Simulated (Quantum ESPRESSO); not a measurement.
# YGe seen along its three axes

YGe (space group Cmcm, No. 63); a = 4.239 Å, b = 10.612 Å and c = 3.909 Å. The picture shows the structure after relaxing cell and atoms with PBEsol in Quantum ESPRESSO.

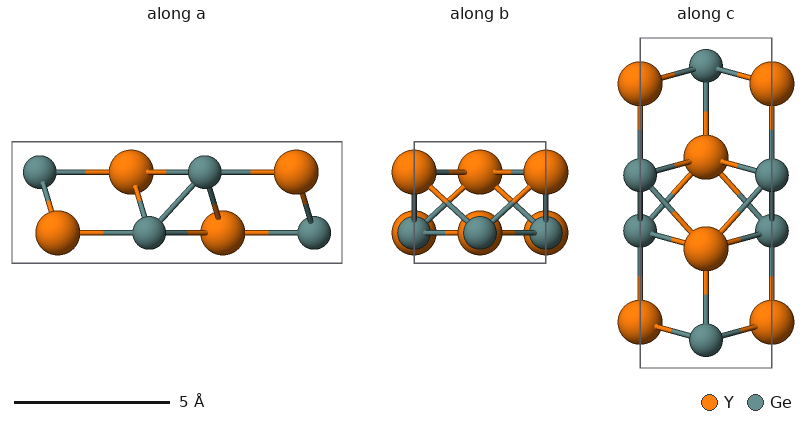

All three outlines are rectangles: b and c (10.61 by 3.91 Å) down a, a and c (4.24 by 3.91 Å) down b and a and b (4.24 by 10.61 Å) down c.

Atoms that lie behind one another merge in such a view: the 12 balls drawn show at 8 places down a, 6 places down b and 12 places down c.

The structure is taken as given: this run doesn't tell whether it is the form that the compound takes at room conditions.

Measured cost: 6.3 min on 4 MPI ranks of Arm Neoverse V1, shared host (Quantum ESPRESSO's pw.x, cell relaxation, PBEsol, YGe, 4 atoms, k-mesh 8×8×8, cutoff 612.3 eV).

[This study's Quantum ESPRESSO runs used version 7.5.]
